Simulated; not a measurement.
# Surface bands of Ca(110)

A slab of Ca (space group Fm3̄m) with (110) faces, 8 atomic planes thick (a = 5.588 Å and b = 3.952 Å in the plane). Dots are coloured by the share of each state in the outer layers of the two faces and the vacuum beyond; lines join the levels by number. Computed with PBE (a plane-wave cutoff of 420 eV and 8 × 10 × 1 k-points). Zero is the Fermi level.

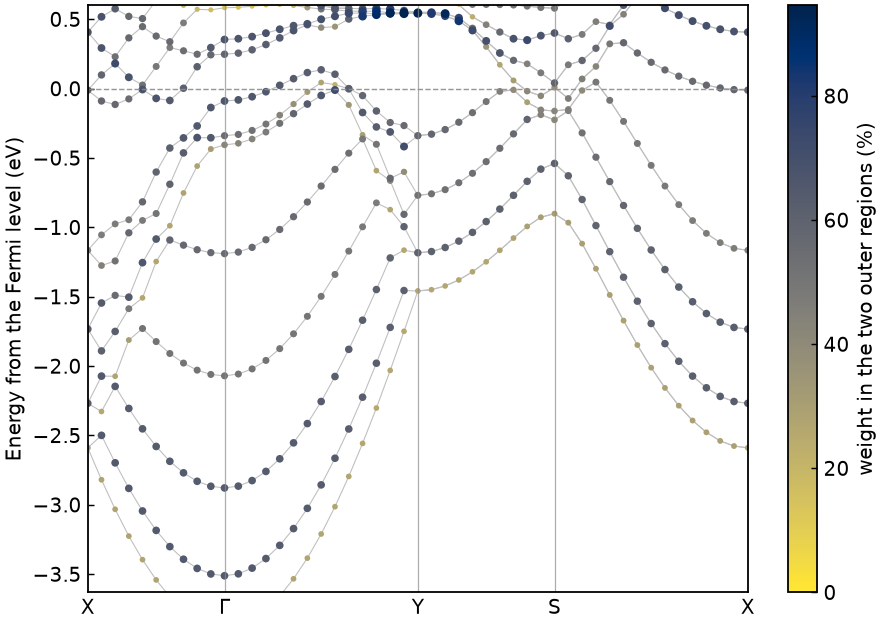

Some levels have almost nothing in the middle of the slab. At the labelled points these stand out:

| point | energy (eV) | weight in the two outer regions (%) | weight in the middle region (%) |
| --- | --- | --- | --- |
| Y | 0.54 | 95 | 2 |

A surface state looks like this in a slab calculation. With only 8 planes, though, a film level with a node in the middle can look much the same. For comparison, half of all levels shown have more than 57 % of their weight in the outer regions and more than 33 % in the middle one. In a film of 8 planes other surface states can reach the middle too and so miss this list.

Bulk bands come out as bundles of lines, one for each standing wave across the film, where a thick crystal would show a filled area. Spin–orbit coupling is left out.

The run (SCF, states at listed k-points, fields at the nuclei and DOS, PBE, Ca, 8 atoms, k-mesh 8×10×1, cutoff 420 eV) took 31 s on 4 threads of Intel Xeon 6975P-C (Granite Rapids), shared host.
